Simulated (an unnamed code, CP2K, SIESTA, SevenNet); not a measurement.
# SIESTA runs on glassy 66SiO2-6Al2O3-14Na2O-14Li2O (mol %) (218 atoms)

Wanted: SIESTA inputs and outputs for glassy 66SiO2-6Al2O3-14Na2O-14Li2O (mol %) (218 atoms), checked against a plane-wave reference.

Main program and level: SIESTA 5.4.2; the method is named at each step.

## (1) The starting structure

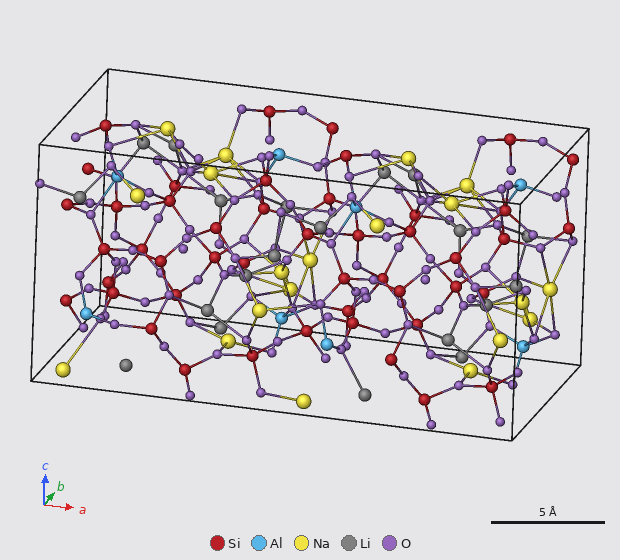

Start, viewed slightly off an axis; silicon red, aluminium blue, sodium yellow, lithium grey, oxygen purple. Bonds to atoms that aren't drawn are left out. Some periodic images of atoms are drawn too.

The cell holds 218 atoms: 46 Si, 8 Al, 20 Na, 20 Li and 124 O. Its edges and angles: a = 22.145 Å, b = 11.072 Å, c = 11.072 Å, α = 90.0°, β = 90.0°, γ = 90.0°. 109 atoms (23 Si, 4 Al, 10 Na, 10 Li, 62 O) placed at random at 2.41 g/cm³, melted at 4000 K for 10 ps at fixed volume with the Morse and Coulomb pair potential with partial charges (Pedone, Malavasi, Menziani, Cormack and Segre, J. Phys. Chem. B 110, 11780 (2006)). Quenched from 4000 K to 300 K at 50 K/ps and fixed volume, held 10 ps at zero pressure, then minimised at fixed cell. The cell was repeated 2 x 1 x 1. Then every atom was moved at random, 0.03 Å r.m.s. a Cartesian component.

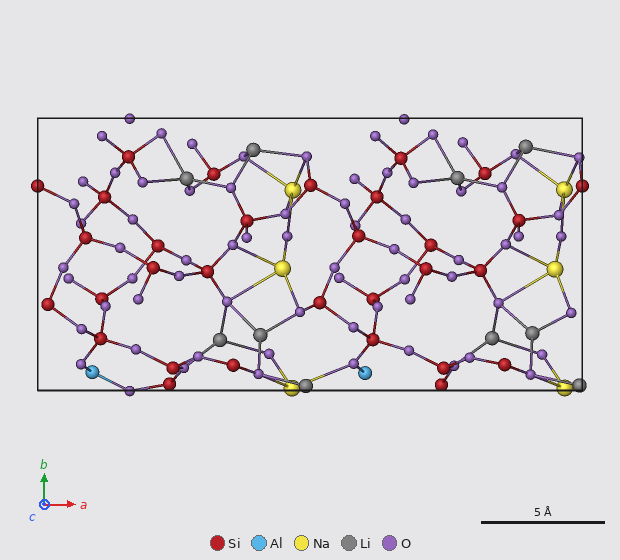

A slice 6 Å thick through the middle of the cell. Bonds to atoms that aren't drawn are left out.

The yardstick, on the same geometry:

- method: Kohn-Sham DFT, PBE, PAW, plane waves (unnamed code); cutoff 420 eV, Γ point, fermi-dirac smearing of 0.05 eV; PAW set soft_2
- r.m.s. force component: 1.638 eV/Å
- longest force: 8.75 eV/Å
- gap (highest filled to lowest empty level): 2.415 eV
- SCF cycles: 10
- time: 49 s on 8 threads of Arm Neoverse V1, shared host
- CPU time: 6.1 min

## (2) PBE, DZP, shift 0.01 Ry, mesh 350 Ry

Method: Kohn-Sham DFT, PBE, PseudoDojo 0.4.1 norm-conserving pseudopotentials (converted to PSML), numerical atomic orbitals (DZP), diagonalisation.

The .psml files are PseudoDojo norm-conserving potentials that we converted to this format, checked against plane waves on the same files for H, C, O, Si, Ge and Ca alone.

input.fdf reads:

```
SystemLabel cell
NumberOfAtoms 218
NumberOfSpecies 5
%block ChemicalSpeciesLabel
  1 14 Si
  2 13 Al
  3 11 Na
  4 3 Li
  5 8 O
%endblock ChemicalSpeciesLabel
LatticeConstant 1.0 Ang
%block LatticeVectors
  22.14458 0.00000 0.00000
  0.00000 11.07229 0.00000
  0.00000 0.00000 11.07229
%endblock LatticeVectors
PAO.BasisSize DZP
PAO.EnergyShift 0.01 Ry
PAO.Polarization.NonPerturbative T
XC.Functional GGA
XC.Authors PBE
MeshCutoff 350 Ry
%block kgrid_Monkhorst_Pack
  1 0 0 0.0
  0 1 0 0.0
  0 0 1 0.0
%endblock kgrid_Monkhorst_Pack
SolutionMethod diagon
OccupationFunction FD
ElectronicTemperature 580 K
SCF.Mixer.Method Pulay
SCF.Mixer.Weight 0.15
SCF.Mixer.History 8
SCF.Mix Hamiltonian
MaxSCFIterations 150
SCF.DM.Tolerance 1e-04
SCF.H.Tolerance 1.0e-3 eV
WriteForces T
Write.HirshfeldPop T
Write.VoronoiPop T
Write.DM F
Write.H F
XML.Write F
AtomicCoordinatesFormat Fractional
%block AtomicCoordinatesAndAtomicSpecies
  0.00314 0.46554 0.19328 1
  0.11788 0.33628 0.29524 1
  0.29325 0.18080 0.06482 1
  0.31200 0.43610 0.46314 1
  0.12305 0.71015 0.36090 1
  0.48415 0.89092 0.90672 1
  0.16695 0.85790 0.59250 1
  0.34568 0.93803 0.92715 1
  0.24228 0.02386 0.27526 1
  0.43524 0.26743 0.87241 1
  0.38446 0.62240 0.62754 1
  0.11577 0.19018 0.52688 1
  0.24858 0.08247 0.54331 1
  0.08825 0.56028 0.58119 1
  0.22108 0.53057 0.25097 1
  0.35930 0.09257 0.70820 1
  0.03684 0.84790 0.15676 1
  0.32359 0.79415 0.32885 1
  0.21229 0.45079 0.67169 1
  0.00007 0.75080 0.65809 1
  0.06463 0.52115 0.92986 1
  0.01892 0.31591 0.65031 1
  0.42541 0.23008 0.14128 1
  0.10051 0.06725 0.28876 2
  0.42136 0.67883 0.15633 2
  0.42333 0.53830 0.89287 2
  0.12698 0.27285 0.81141 2
  0.30518 0.38059 0.83428 3
  0.04922 0.11915 0.02277 3
  0.46878 0.73559 0.39474 3
  0.46706 0.00859 0.41423 3
  0.20176 0.45823 0.97181 3
  0.44970 0.44749 0.43166 3
  0.29058 0.70389 0.80312 3
  0.20507 0.01335 0.83151 3
  0.40036 0.94885 0.18548 3
  0.34085 0.47090 0.10527 3
  0.39615 0.88331 0.55505 4
  0.27373 0.77762 0.58333 4
  0.40896 0.20318 0.48445 4
  0.08163 0.04612 0.78258 4
  0.49241 0.01663 0.64832 4
  0.11320 0.74790 0.79674 4
  0.16730 0.20578 0.04382 4
  0.33474 0.18535 0.32447 4
  0.29312 0.70036 0.07508 4
  0.19110 0.65450 0.83787 4
  0.15154 0.52394 0.61337 5
  0.11825 0.93420 0.66508 5
  0.00095 0.54035 0.85857 5
  0.38393 0.56117 0.75898 5
  0.17413 0.41130 0.24661 5
  0.12469 0.30972 0.43703 5
  0.34934 0.25132 0.12188 5
  0.24924 0.55505 0.13450 5
  0.40565 0.06056 0.60240 5
[... 158 atom lines left out ...]
  0.58030 0.09835 0.44123 5
  0.97973 0.28470 0.53964 5
  0.96132 0.56559 0.24056 5
  0.77784 0.73139 0.41984 5
%endblock AtomicCoordinatesAndAtomicSpecies
```

On the command line:

```
> OMP_NUM_THREADS=1 mpirun -np 4 siesta < input.fdf > output.txt
```

Output:

```text
Version         : 5.4.2
reinit: System Name:
reinit: System Label: cell
initatom: Reading input for the pseudopotentials and atomic orbitals ----------
Species number:   1 Atomic number:   14 Label: Si
Species number:   2 Atomic number:   13 Label: Al
Species number:   3 Atomic number:   11 Label: Na
Species number:   4 Atomic number:    3 Label: Li
Species number:   5 Atomic number:    8 Label: O
Ground state valence configuration (from tables):   3s02  3p02  3d00  4f00
Ground state valence configuration (from tables):   3s02  3p01  3d00  4f00
Ground state valence configuration (from tables):   3s01  3p00  3d00  4f00
Ground state valence configuration (from tables):   2s01  2p00  3d00  4f00
Ground state valence configuration (from tables):   2s02  2p04  3d00  4f00
---- Processing specs for species: Si
GGA--PBE XC_GGA_X_PBE--XC_GGA_C_PBE pb
---- Processing specs for species: Al
GGA--PBE XC_GGA_X_PBE--XC_GGA_C_PBE pb
---- Processing specs for species: Na
GGA--PBE XC_GGA_X_PBE--XC_GGA_C_PBE pb
Semicore shell(s) with  8 electrons included in the valence for Na
---- Processing specs for species: Li
GGA--PBE XC_GGA_X_PBE--XC_GGA_C_PBE pb
Semicore shell(s) with  2 electrons included in the valence for Li
---- Processing specs for species: O
GGA--PBE XC_GGA_X_PBE--XC_GGA_C_PBE pb
Semicore shell(s): 2s 2p
Fallback to non-perturbative polarization scheme for Na
Please see the manual if this is not desired in principle
Semicore shell(s): 1s
Si pseudopotential only contains V_ls up to l=2 -- lmxkb reset.
Al pseudopotential only contains V_ls up to l=2 -- lmxkb reset.
Na pseudopotential only contains V_ls up to l=1 -- lmxkb reset.
Li pseudopotential only contains V_ls up to l=1 -- lmxkb reset.
O pseudopotential only contains V_ls up to l=2 -- lmxkb reset.
Using PAO.SplitTailNorm
%block ChemicalSpeciesLabel
    1   14 Si                      # Species index, atomic number, species label
[... lines left out ...]
Total number of electrons:  1192.000000
[... lines left out ...]
outcell: Cell volume (Ang**3)        :   2714.8282
Gamma-point calculation with interaction between periodic images
Gamma-point calculation with interaction between periodic images
Some features might not work optimally:
e.g. DM initialization from atomic data
Some features might not work optimally:
e.g. DM initialization from atomic data
new_DM -- step:     1
Initializing Density Matrix...
Attempting to read DM from file... Failed...
DM filled with atomic data:
InitMesh: MESH = 250 x 128 x 128 = 4096000
InitMesh: Mesh cutoff (required, used) =   350.000   352.247 Ry
stepf: Fermi-Dirac step function
        iscf     Eharris(eV)        E_KS(eV)     FreeEng(eV)     dDmax    Ef(eV) dHmax(eV)
   scf:    1   -89902.583700   -90371.569180   -90371.569180  1.662470 -6.499129 13.639227
   scf:    2   -90554.204588   -90470.194299   -90470.194299  0.103599 -7.095092  8.499698
   scf:    3   -90549.158112   -90531.524006   -90531.524006  0.190774 -4.864272  2.019381
[...]
scf:   11   -90533.267918   -90533.267914   -90533.267914  0.000148 -4.716151  0.002437
   scf:   12   -90533.267918   -90533.267916   -90533.267916  0.000075 -4.670783  0.000676
SCF Convergence by DM+H criterion
max |DM_out - DM_in|         :     0.0000753342
max |H_out - H_in|      (eV) :     0.0006758755
SCF cycle converged after 12 iterations
Using DM_out to compute the final energy and forces
siesta: E_KS(eV) =           -90533.2679
siesta: E_KS - E_eggbox =    -90533.2679
siesta: Atomic forces (eV/Ang):
     1    3.173226   -3.125408   -2.466241
     2    0.043465    0.395136    0.286696
     3    3.145850   -3.570295    0.178482
[...]
217   -1.760522    1.386875    4.530431
   218   -0.804948   -0.481372    0.235720
----------------------------------------
   Tot    0.011294   -0.090207    0.021832
----------------------------------------
   Max    9.728774
   Res    1.975713    sqrt( Sum f_i^2 / 3N )
----------------------------------------
   Max    9.728774    constrained
Stress tensor Voigt[x,y,z,yz,xz,xy] (kbar):     -109.55     -122.98      -94.19        6.29        2.77        0.11
(Free)E + p*V (eV/cell)   -90348.7327
Target enthalpy (eV/cell)   -90533.2679
siesta: Program's energy decomposition (eV):
siesta: Ebs     =    -22144.112067
siesta: Eions   =    124751.474696
siesta: Ena     =     15695.205836
siesta: Ekin    =     58787.932290
siesta: Enl     =    -19007.391501
siesta: DEna    =       -65.097347
siesta: DUscf   =        89.225077
siesta: Ex      =    -19890.332818
siesta: Ec      =     -1391.334757
siesta: Exc     =    -21281.667575
siesta: Eharris =    -90533.267918
siesta: Etot    =    -90533.267916
siesta: FreeEng =    -90533.267916
siesta: Final energy (eV):
siesta:  Band Struct. =  -22144.112067
siesta:       Kinetic =   58787.932290
siesta:       Hartree =   33264.145792
siesta:         Exch. =  -19890.332818
siesta:         Corr. =   -1391.334757
siesta:   Exch.-corr. =  -21281.667575
siesta:  Ion-electron = -122947.964967
siesta:       Ion-ion =  -38355.713457
siesta:         Total =  -90533.267916
siesta:         Fermi =      -4.670783
siesta: Stress tensor (static) (eV/Ang**3):
siesta:    -0.068377    0.000069    0.001727
siesta:     0.000069   -0.076757    0.003927
siesta:     0.001727    0.003927   -0.058786
siesta: Cell volume =       2714.828201 Ang**3
siesta: Pressure (static):
siesta:                Solid            Molecule  Units
siesta:           0.00074032          0.00081454  Ry/Bohr**3
siesta:           0.06797307          0.07478734  eV/Ang**3
siesta:         108.90486210        119.82252989  kBar
    Orbital volume contribution        =         121.009957 eV
    (Free)E + p_basis*V_orbitals       =      -90412.257959 eV
    (Free)Eharris+ p_basis*V_orbitals  =      -90412.257961 eV
Hirshfeld Atomic Populations:
Atom #   charge [q] valence [e]  Species
     1     0.420673    3.579327  Si
     2     0.419918    3.580082  Si
     3     0.390318    3.609682  Si
[...]
24     0.363308    2.636692  Al
    25     0.361605    2.638395  Al
    26     0.353374    2.646626  Al
[...]
28     0.273700    8.726300  Na
    29     0.290177    8.709823  Na
    30     0.256698    8.743302  Na
[...]
38     0.082601    2.917399  Li
    39     0.077952    2.922048  Li
    40     0.137305    2.862695  Li
[...]
48    -0.192738    6.192738  O
    49    -0.334484    6.334484  O
    50    -0.296634    6.296634  O
[...]
--------------------
 Total     0.000067
Voronoi Atomic Populations:
Atom #   charge [q] valence [e]  Species
[...]
131     0.494381    3.505619  Si
   132     0.490316    3.509684  Si
[...]
135     0.404726    2.595274  Al
   136     0.440622    2.559378  Al
[...]
145     0.249720    8.750280  Na
   146     0.316601    8.683399  Na
[...]
155     0.110969    2.889031  Li
   156     0.130248    2.869752  Li
[...]
217    -0.263078    6.263078  O
   218    -0.449227    6.449227  O
--------------------
 Total     0.000066
```

Banners, paths, timers and routine set-up lines are dropped from the logs unmarked, and long logs keep their key lines alone; longer cuts are marked.

Numbers from this run, and their distance from the reference:

* r.m.s. force component: 1.976 eV/Å
* r.m.s. difference of force components: 453.7 meV/Å
* longest difference of force vectors: 2067 meV/Å
* force difference over r.m.s. force: 27.71 %
* slope of forces against the reference's: 1.189
* correlation of force components: 0.9859
* gap (highest filled to lowest empty level): 2.397 eV
* gap difference: -0.0178 eV

This run lies far from the reference in forces at the same functional.

Length of the force difference by element (eV/Å):

```
element  atoms   mean  most
     Al      8   0.42  0.60
     Li     20  0.072  0.13
     Na     20  0.099  0.16
      O    124   0.82   2.1
     Si     46   0.58   1.1
```

Levels nearest the highest filled one (eV from it): -1.16, -1.07, -0.97, -0.95, -0.93, -0.88, -0.86, -0.81, -0.27, -0.21, -0.09, 0.00, 2.40, 2.74, 3.02, 3.47, 3.56, 3.88, 3.95, 3.99, 4.07, 4.21, 4.39, 4.43.

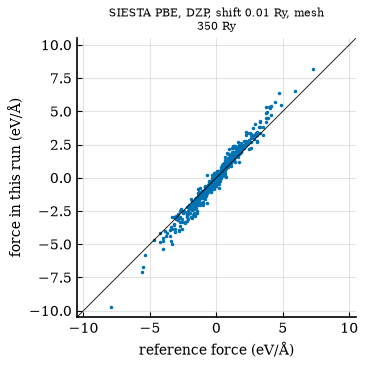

Force components against those of the reference; the line marks equality.

A closer look about O192, picked at random: 9 atoms, nearest first, numbered in the order of the input, with positions taken from that point.

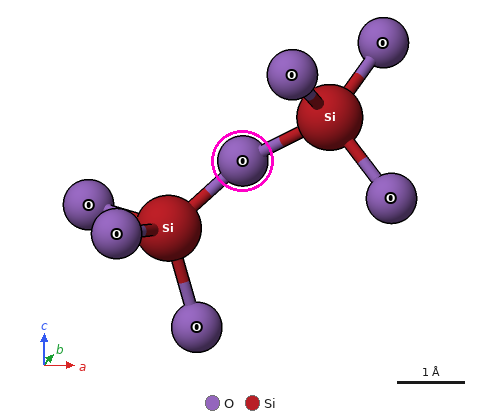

The atoms of the table, within 2.8 Å (arrows a, b, c point along x, y, z); some may hide others; the central atom is ringed.

```
 atom      x      y      z  distance (Å)  bonds  Hirshfeld charge (e)     Fx     Fy  Fz (eV/Å)
 O192   0.00   0.00   0.00          0.00      2                 -0.17   2.73   2.28       3.38
Si122  -1.06  -0.43  -1.00          1.52      4                  0.49  -2.75  -2.90      -2.18
Si125   1.42  -0.29   0.82          1.66      4                  0.46  -0.31  -0.87      -1.76
 O196   1.13  -1.52   1.74          2.58      2                 -0.20  -1.35  -2.62       1.96
 O165   2.47  -0.69  -0.30          2.59      5                 -0.32   2.23  -0.10      -2.79
 O171  -1.49  -2.00  -0.76          2.61      3                 -0.21   1.35  -0.47       0.15
 O185  -2.47   0.28  -0.88          2.63      2                 -0.19   0.62   0.80       1.77
 O213  -0.64  -0.33  -2.54          2.64      3                 -0.21   1.60   0.66      -2.65
 O198   1.98   0.85   1.75          2.78      3                 -0.18  -0.72   1.71       0.90
```

Forces lie 28 % from the reference's.

## (3) PBE, SZ, shift 0.02 Ry, mesh 350 Ry

Method: Kohn-Sham DFT, PBE, PseudoDojo 0.4.1 norm-conserving pseudopotentials (converted to PSML), numerical atomic orbitals (SZ), diagonalisation.

input.fdf: that of step 2 with these lines changed.

```diff
@@ -16,4 +16,4 @@
 %endblock LatticeVectors
-PAO.BasisSize DZP
-PAO.EnergyShift 0.01 Ry
+PAO.BasisSize SZ
+PAO.EnergyShift 0.02 Ry
 PAO.Polarization.NonPerturbative T
@@ -31,3 +31,3 @@
 SCF.Mixer.Method Pulay
-SCF.Mixer.Weight 0.15
+SCF.Mixer.Weight 0.2
 SCF.Mixer.History 8
```

Output:

```text
Version         : 5.4.2
reinit: System Name:
reinit: System Label: cell
initatom: Reading input for the pseudopotentials and atomic orbitals ----------
Species number:   1 Atomic number:   14 Label: Si
Species number:   2 Atomic number:   13 Label: Al
Species number:   3 Atomic number:   11 Label: Na
Species number:   4 Atomic number:    3 Label: Li
Species number:   5 Atomic number:    8 Label: O
Ground state valence configuration (from tables):   3s02  3p02  3d00  4f00
Ground state valence configuration (from tables):   3s02  3p01  3d00  4f00
Ground state valence configuration (from tables):   3s01  3p00  3d00  4f00
Ground state valence configuration (from tables):   2s01  2p00  3d00  4f00
Ground state valence configuration (from tables):   2s02  2p04  3d00  4f00
[... lines left out ...]
        iscf     Eharris(eV)        E_KS(eV)     FreeEng(eV)     dDmax    Ef(eV) dHmax(eV)
[... lines left out ...]
SCF Convergence by DM+H criterion
[... lines left out ...]
SCF cycle converged after 12 iterations
[... lines left out ...]
   Max   11.802376
[... lines left out ...]
   Max   11.802376    constrained
Stress tensor Voigt[x,y,z,yz,xz,xy] (kbar):     -156.14     -159.52     -139.67        7.76        2.93        0.67
[... lines left out ...]
siesta: FreeEng =    -90095.837703
[... lines left out ...]
siesta:         Fermi =      -2.254600
siesta: Stress tensor (static) (eV/Ang**3):
siesta:    -0.097452    0.000418    0.001832
siesta:     0.000418   -0.099563    0.004846
siesta:     0.001832    0.004846   -0.087175
siesta: Cell volume =       2714.828201 Ang**3
siesta: Pressure (static):
siesta:                Solid            Molecule  Units
siesta:           0.00103174          0.00110221  Ry/Bohr**3
siesta:           0.09472984          0.10119997  eV/Ang**3
siesta:         151.77393003        162.14022169  kBar
    Orbital volume contribution        =          41.549734 eV
    (Free)E + p_basis*V_orbitals       =      -90054.287969 eV
    (Free)Eharris+ p_basis*V_orbitals  =      -90054.287969 eV
Hirshfeld Atomic Populations:
Atom #   charge [q] valence [e]  Species
     1     0.535133    3.464867  Si
     2     0.518309    3.481691  Si
     3     0.506719    3.493281  Si
[...]
24     0.382307    2.617693  Al
    25     0.390854    2.609146  Al
    26     0.363197    2.636803  Al
[...]
28     0.292070    8.707930  Na
    29     0.302888    8.697112  Na
    30     0.275779    8.724221  Na
[...]
38     0.174623    2.825377  Li
    39     0.162202    2.837798  Li
    40     0.238156    2.761844  Li
[...]
48    -0.254288    6.254288  O
    49    -0.397411    6.397411  O
    50    -0.341241    6.341241  O
[...]
--------------------
 Total     0.000001
Voronoi Atomic Populations:
Atom #   charge [q] valence [e]  Species
[...]
131     0.585431    3.414569  Si
   132     0.567814    3.432186  Si
[...]
135     0.400276    2.599724  Al
   136     0.405291    2.594709  Al
[...]
145     0.251094    8.748906  Na
   146     0.310813    8.689187  Na
[...]
155     0.196474    2.803526  Li
   156     0.258592    2.741408  Li
[...]
217    -0.283924    6.283924  O
   218    -0.471012    6.471012  O
--------------------
 Total    -0.000000
```

Compared with the plane-wave run:

```yaml
r_m_s_force_component: 2.452 eV/Å
r_m_s_difference_of_force_components: 1031 meV/Å
longest_difference_of_force_vectors: 4393 meV/Å
force_difference_over_r_m_s_force: 62.96 %
slope_of_forces_against_the_reference_s: 1.422
correlation_of_force_components: 0.9501
spacing_of_highest_filled_and_lowest_empty_level: 1.082 eV
gap_difference: -1.333 eV
```

This is a coarse setting, run to see what it loses.

Against the first run (28 %), the force difference from the reference is 63 %.

## (4) The ladder

Differences are against the plane-wave reference, forces as r.m.s. over components; share is that over the reference's r.m.s. force, slope the least-squares factor from reference forces to these. Total energies of different programs have different zeros and aren't compared.

```
                                                run  Δ force, r.m.s. (meV/Å)  share (%)  slope  Δ gap (eV)  cores  CPU time  memory (GiB)
                                          reference                        -          -      -           -      8   6.1 min           5.1
        SIESTA PBE, DZP, shift 0.01 Ry, mesh 350 Ry                      454       27.7  1.189     -0.0178      4         -             -
SIESTA PBE, SZ, shift 0.02 Ry, mesh 350 Ry (coarse)                     1031       63.0  1.422       -1.33      4         -             -
```

Rows marked coarse were listed beforehand as settings not expected to be converged; some can still land near the reference.

CPU time is summed over cores on a shared host, where runs went side by side, so it is rough.

## (5) What came out

```json
{
 "nearest in forces": "SIESTA PBE, DZP, shift 0.01 Ry, mesh 350 Ry, 28 %"
}
```

The PBE run in local orbitals, coarse settings apart, differs by 28 % (SIESTA PBE, DZP, shift 0.01 Ry, mesh 350 Ry); basis, grid and potentials can all enter. Runs with settings chosen to be coarse differ by 63 % (SIESTA PBE, SZ, shift 0.02 Ry, mesh 350 Ry), their programs' other errors included. SIESTA PBE, DZP, shift 0.01 Ry, mesh 350 Ry stiffens the forces by a factor of 1.19 while following their directions (correlation 0.986); the slopes of the 2 SIESTA runs lie between 1.19 and 1.42. At the same functional, gaps differ from the reference's 2.42 eV by between -1.33 and -0.02 eV. The quench rate of 50 K/ps is many orders above laboratory rates, so the cell is likely richer in defects and strain than a real sample. The network of bonds at the start is that of the classical potential that made the cell, and needn't be the one that DFT or experiment would give. The electronic-structure runs sample only Γ, in a cell whose shortest periodic width is 11 Å.

[Also dropped from logs without a mark: logging warnings of Python, and SIESTA's first energy breakdown and zero terms.]

[Logs are printed without paths, hosts, clocks, repeated set-up lines and the standing remarks that a program may print on its own settings, such as how far it seeks lower states.]

[Hosts, paths, dates, database ids (printed as entryN), source tags and the programs' standing remarks are cut or masked in the printed files.]
